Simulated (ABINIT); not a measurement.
Two runs on Cs2SnI6 (Fm-3m).

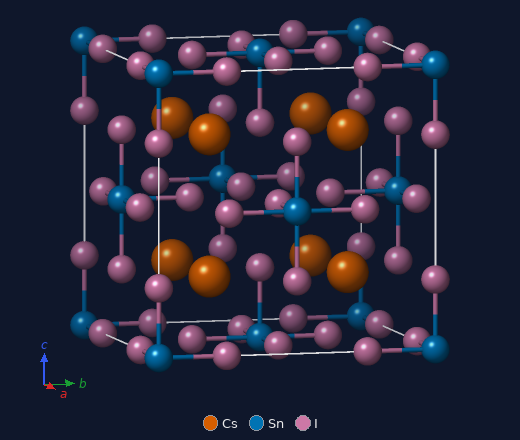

The structure (caesium orange, tin blue, iodine pink). Some periodic images of atoms are drawn too.

```xyz
9
Lattice="0.0000 5.8138 5.8138 5.8138 0.0000 5.8138 5.8138 5.8138 0.0000" Properties=species:S:1:pos:R:3 pbc="T T T"
Cs    2.9069    2.9069    2.9069
Cs    8.7207    8.7207    8.7207
Sn    0.0000    0.0000    0.0000
I     2.8529    5.8138    5.8138
I     5.8138    2.8529    5.8138
I     8.7747    5.8138    5.8138
I     5.8138    8.7747    5.8138
I     5.8138    5.8138    2.8529
I     5.8138    5.8138    8.7747
```

The cell and positions come from the Crystallography Open Database and are kept as given unless a step says otherwise. Spin-orbit coupling is left out unless a run names it.

The first (ABINIT, G0W0 on PBE, norm-conserving files, 2×2×2 mesh, 308 bands, screening to 89.8 eV, Godby-Needs plasmon pole) moved the gap on the mesh from 0.17 eV to 1.35 eV.

**Question.** What gap does the second give (ABINIT, evGW0 on PBE, norm-conserving files, 2×2×2 mesh, 308 bands, screening to 89.8 eV, Godby-Needs plasmon pole, carried to self-consistency)?

1.50 eV, that is +0.15 eV from the first. Updating the levels in G widens the gap a little.

The 2×2×2 mesh is coarse for this cell, which bears on the long-range parts of exchange and screening.

The many-body steps are scalar-relativistic: spin-orbit coupling is not in them.

Wall times in the study that this comes from, which may hold more runs than are used here (ABINIT, PBE, Cs2SnI6, 9 atoms, cutoff 38 Ha), on shared hosts:

| run | k-mesh | bands | screening cutoff | frequencies | hardware | runs | wall time |
| --- | --- | --- | --- | --- | --- | --- | --- |
| SCF | 4×4×4 | – | – | – | 8 MPI ranks of Arm Neoverse V1 | 1 | 7 min |
| states at fixed density | 2×2×2 | 338 | – | – | 3 MPI ranks × 2 threads of Arm Neoverse V1 | 1 | 11 min |
| screening | 2×2×2 | 308 | 3.3 Ha | plasmon pole | 8 MPI ranks of Arm Neoverse V1 | 1 | 11 min |
| G0W0 self-energy | 2×2×2 | 308 | 3.3 Ha | plasmon pole | 8 MPI ranks of Arm Neoverse V1 | 1 | 36 s |
| evGW0 self-energy, one cycle | 2×2×2 | 308 | 3.3 Ha | plasmon pole | 8 MPI ranks of Arm Neoverse V1 | 4 | 8.4 min each |

Each time is that of one step. Some steps read the files of earlier runs, which need not all be listed here.

[Paths, hosts, dates, memory and timing lines, banners, echoed tables and standing remarks are left out of the program output.]

[Logs are printed without paths, hosts, clocks, repeated set-up lines and the standing remarks that a program may print on its own settings, such as how far it seeks lower states.]

[Runs of the session that timed out or met a known fault of the program may be left out.]

[Hosts, paths, dates, database ids (printed as entryN), source tags and the programs' standing remarks are cut or masked in the printed files.]

[G0W0 gaps are taken among the corrected bands and points alone; a level outside them can change the order at an edge.]

[Where the unnamed code stands beside ABINIT at settings called matched, ABINIT's density can come from a denser mesh and the files from another edition; pairs whose starting gaps differed by over 0.03 eV were left out, so agreement reads better than it is.]
